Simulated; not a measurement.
# EuHfO₃: magnetic order against temperature

EuHfO₃, cubic, space group Pm3̄m (No. 221); a = 4.098 Å. Classical Heisenberg spins (512 of them), simulated by Monte Carlo with exchange couplings computed with PBEsol with a Hubbard term (U − J = 6.0 eV on Eu, a chosen value on which the result depends).

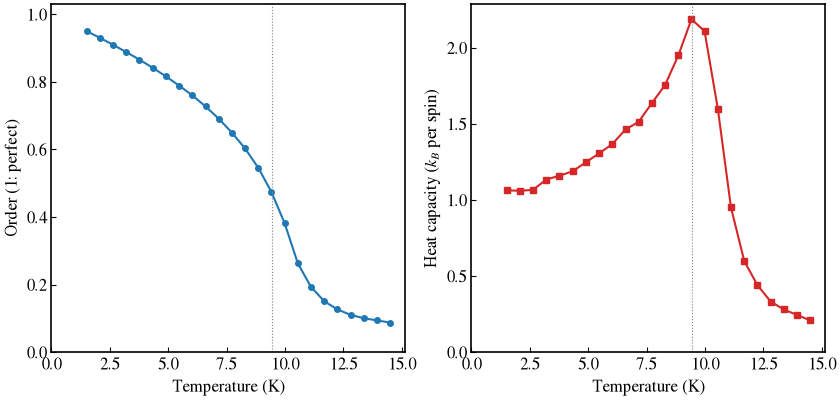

The heat capacity peaks near 9.5 K, where the ferromagnetic order breaks down; the grid of temperatures makes this uncertain by some 0.6 K. Mean-field theory with the same couplings puts the transition at 12.5 K, about 30 % higher, because it leaves out the fluctuations of neighbouring spins. Couplings and temperature belong to the order that was computed; the real material may order differently. Above the peak a little order remains because the simulated piece of crystal is finite, and the scatter of the points is statistical. Towards low temperature the heat capacity tends to one k_B per spin, not to zero: the spins are classical vectors.

The run says nothing on whether this crystal structure is the stable one.

Measured cost: 46 s on 4 threads of Intel Xeon 6975P-C (Granite Rapids), shared host (SCF, exchange couplings and bands, from a saved state, PBEsol+U, spin-polarised, EuHfO3, 5 atoms, k-mesh 8×8×8, cutoff 420 eV). The earlier runs whose files it reads are not counted.
